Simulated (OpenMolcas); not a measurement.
**Multiconfigurational calculation, with input and output: Rb**

- system: Rb.
- method: state-averaged SS-CASPT2, IPEA shift 0.2, sigma2 shift 0.4 hartree, closed shells 4s 4p correlated, active space 1 electron in the shells 5s 5p, basis ANO-R2, X2C scalar Hamiltonian, spin-orbit coupling by RASSI with atomic mean-field integrals (OpenMolcas)

### Input
```
&GATEWAY
Coord
1

Rb 0.0 0.0 0.0
Basis=ANO-R2
Group=XYZ
NoMove
AngMom=0.0 0.0 0.0
AMFI
&SEWARD
&RASSCF
FileOrb=start.orb
Symmetry=1
Spin=2
nActEl=1 0 0
Inactive=9 9
Ras2=1 3
CIRoot=1 1 1
SDav=1
CIMx=300
Iter=120 100
PrWF=0.3
OrbListing=Nothing
MaxOrb=0
Atom
>>> COPY $Project.JobIph JOB001
&RASSCF
FileOrb=start.orb
Symmetry=2
Spin=2
nActEl=1 0 0
Inactive=9 9
Ras2=1 3
CIRoot=3 3 1
SDav=3
CIMx=300
Iter=120 100
PrWF=0.3
OrbListing=Nothing
MaxOrb=0
Atom
>>> COPY $Project.JobIph JOB002
&RASSI
NrOfJobIphs=2 1 3
1
1 2 3
IphNames
JOB001
JOB002
EJob
SpinOrbit
DIPRint=1.0
SOCoupling=1000.0
Subsets=2
MEES
Property=10
'ANGMOM' 1 'ANGMOM' 2 'ANGMOM' 3 'MLTPL  1' 1 'MLTPL  1' 2 'MLTPL  1' 3
'AMFI' 1 'AMFI' 2 'AMFI' 3 'MLTPL  2' 6
SOProperty=3
'ANGMOM' 1 'ANGMOM' 2 'ANGMOM' 3
>>> COPY JOB001 $Project.JobIph
&CASPT2
Multistate=1 1
Frozen=8 6
IPEA=0.2
Sig2=0.4
MaxIter=60
WThr=0.0 0.3 0.05
PrWF=0.5
NoMix
>>> COPY JOB002 $Project.JobIph
&CASPT2
Multistate=3 1 2 3
Frozen=8 6
IPEA=0.2
Sig2=0.4
MaxIter=60
WThr=0.0 0.3 0.05
PrWF=0.5
NoMix
```

The file start.orb holds starting orbitals from an earlier step. A driver script formed the levels outside the program, from RASSI's spin-orbit matrix and the CASPT2 energies (for multi-state variants, the effective Hamiltonian), averaged over the components of each term or state. The log and the time are those of the CASPT2 step.

Run as:
```bash
OMP_NUM_THREADS=1 MOLCAS_MEM=2252 MOLCAS_PROJECT=a pymolcas a.inp > a.log  # once for each step of the input, in one work folder
```

### The program's output (extracts)
```
--- CASPT2 ---
Orbital specifications:
      -----------------------

      Symmetry species                           1   2
                                                ag  au
      Frozen orbitals                            8   6
      Inactive orbitals                          1   3
      Active orbitals                            1   3
      Secondary orbitals                        11  10
      Deleted orbitals                           0   0
      Number of basis functions                 21  22
Type of calculation                        SS-CASPT2
      Fock operator                              state-specific
      IPEA shift                                 0.20
      Real shift                                 0.00
      Imaginary shift                            0.00
      Sigma^2 regularizer                        0.40
      The input orbitals will be transformed to quasi-canonical
Reference energy:       -2979.1478867694
      E2 (Non-variational):      -0.1805658129
      Shift correction:          -0.0000000940
      E2 (Variational):          -0.1805659070
      Total energy:           -2979.3284526764
      Residual norm:              0.0000002641
      Reference weight:           0.94678
      Contributions to the CASPT2 correlation energy
      Active & Virtual Only:          0.0000000000
      One Inactive Excited:          -0.0105185204
      Two Inactive Excited:          -0.1700472925
::    CASPT2 Root  1     Total energy:  -2979.32845268
--- CASPT2 ---
Orbital specifications:
      -----------------------

      Symmetry species                           1   2
                                                ag  au
      Frozen orbitals                            8   6
      Inactive orbitals                          1   3
      Active orbitals                            1   3
      Secondary orbitals                        11  10
      Deleted orbitals                           0   0
      Number of basis functions                 21  22
Type of calculation                        MS-CASPT2
      Fock operator                              state-specific
      IPEA shift                                 0.20
      Real shift                                 0.00
      Imaginary shift                            0.00
      Sigma^2 regularizer                        0.40
      The input orbitals will be transformed to quasi-canonical
Reference energy:       -2979.0518611374
      E2 (Non-variational):      -0.1770943545
      Shift correction:          -0.0000008063
      E2 (Variational):          -0.1770951608
      Total energy:           -2979.2289562981
      Residual norm:              0.0000003053
      Reference weight:           0.94888
      Contributions to the CASPT2 correlation energy
      Active & Virtual Only:         -0.0000000000
      One Inactive Excited:          -0.0079227993
      Two Inactive Excited:          -0.1691715552
Reference energy:       -2979.0518611374
      E2 (Non-variational):      -0.1770943545
      Shift correction:          -0.0000008063
      E2 (Variational):          -0.1770951608
      Total energy:           -2979.2289562981
      Residual norm:              0.0000003053
      Reference weight:           0.94888
      Contributions to the CASPT2 correlation energy
      Active & Virtual Only:         -0.0000000000
      One Inactive Excited:          -0.0079227993
      Two Inactive Excited:          -0.1691715552
::    CASPT2 Root  1     Total energy:  -2979.22895630
::    CASPT2 Root  2     Total energy:  -2979.22895630
::    CASPT2 Root  3     Total energy:  -2979.22895630
::    MS-CASPT2 Root  1     Total energy:  -2979.22895630
::    MS-CASPT2 Root  2     Total energy:  -2979.22895630
::    MS-CASPT2 Root  3     Total energy:  -2979.22895630
```

### Spin-orbit levels, grouped by J and assigned

```tsv
Configuration	Level	E (cm⁻¹)	LS purity (%)	Landé g
5s	²S₁/₂	0	100	2.002
5p	²P°₁/₂	21,530	100	0.666
5p	²P°₃/₂	21,990	100	1.334
```

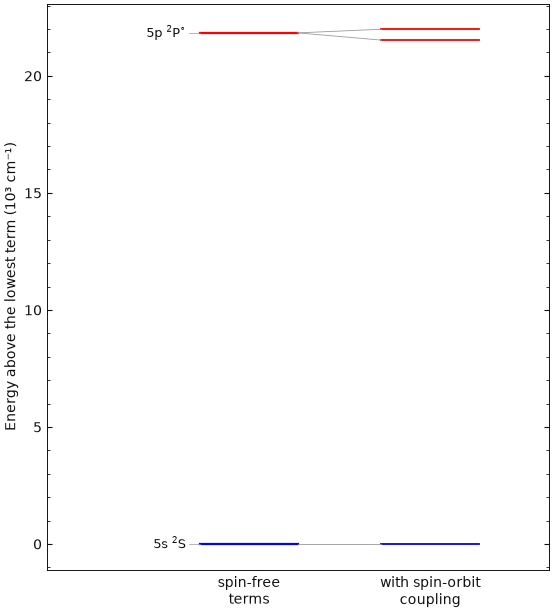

Fig. 1: Terms of Rb I (neutral rubidium) without and with spin-orbit coupling; the J values are left off. 5s ²S (at 0) gives the one level J = 1/2; 5p ²P° (at 21,800 cm⁻¹) splits over 464 cm⁻¹ into J = 1/2, 3/2 from the bottom up (normal). The ground level lies 0 below the lowest term.

### Results in brief

| quantity | value |
| --- | --- |
| outcome | converged |
| lowest level | 5s ²S₁/₂ |
| first excited level | 5p ²P°₁/₂, 21,528 cm⁻¹ (measured: 12,579) |
| energy of the lowest spin-free term | −2979.32845 hartree |
| energy of the lowest spin-orbit level | −2979.32845 hartree |
| CASPT2 correlation energy | −0.1806 hartree |
| largest spread among components of a term | 0.0 cm⁻¹ |
| lowest reference weight | 0.947 |
| hardware | 1 thread of Arm Neoverse V1, 24 GiB of memory available, shared host |
| wall time | 0.88 s |

### Remarks

Against measured levels the run misses widely: 5p1 2P* J = 3/2 comes out at 21,992 cm⁻¹ where 12,817 cm⁻¹ is measured. The run is of multi-state type; this report uses its single-state energies.
